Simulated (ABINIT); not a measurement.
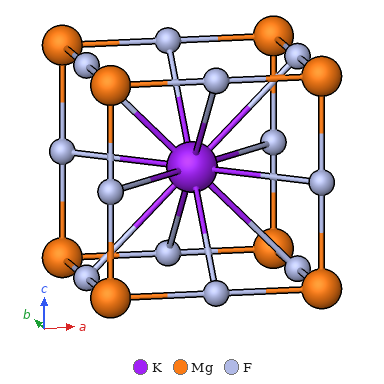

System: KMgF₃, space group Pm-3m (No. 221). The picture shows the cell.

Starting cell:
```
CELL_PARAMETERS angstrom
4.05157 0.00000 0.00000
0.00000 4.05157 0.00000
0.00000 0.00000 4.05157
ATOMIC_POSITIONS crystal
K 0.50000 0.50000 0.50000
Mg 0.00000 0.00000 0.00000
F 0.00000 0.00000 0.50000
F 0.00000 0.50000 0.00000
F 0.50000 0.00000 0.00000
```

Computed with ABINIT 10.8.3: Born effective charges by linear response at the zone centre, in units of the proton charge, Cartesian axes of the given cell; plane-wave DFT, no spin polarisation. Level: PBE.

```json
{"setting": "k mesh", "value": "4×4×4"}
{"setting": "occupations", "value": "fixed"}
{"setting": "potentials", "value": "PseudoDojo NC SR PBE v0.4.1 standard"}
{"setting": "wave cutoff", "value": "1143 eV"}
{"setting": "program settings", "value": "cutoff over hint 1"}
```

Predict the mean Born effective charge of each atom. The cases: K; Mg; F 1; F 2; F 3.

The largest in size is that of Mg, 2.03 e, and the charges add up to 0.00 e. F 1, F 2 and F 3 are equally anisotropic; for F 1: its diagonal components run from −1.30 to −0.95 e. The Born charge xx, in e, is 1.182 for K, 2.026 for Mg, −0.955 for F 1, −0.955 for F 2 and −1.298 for F 3. The Born charge zz, in e, is 1.182 for K, 2.026 for Mg, −1.298 for F 1, −0.955 for F 2 and −0.955 for F 3.

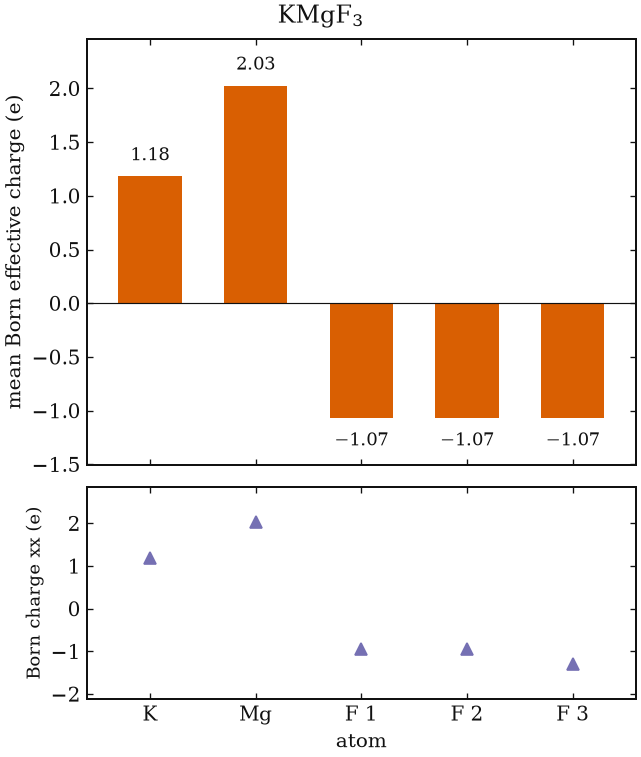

Caveats: shifted mesh, misses the zone centre.

Time and hardware: the ABINIT run behind this (5 atoms in its input) took 8.2 min (wall time) on one thread of Arm Neoverse V1. The host was shared, so the time is rough.
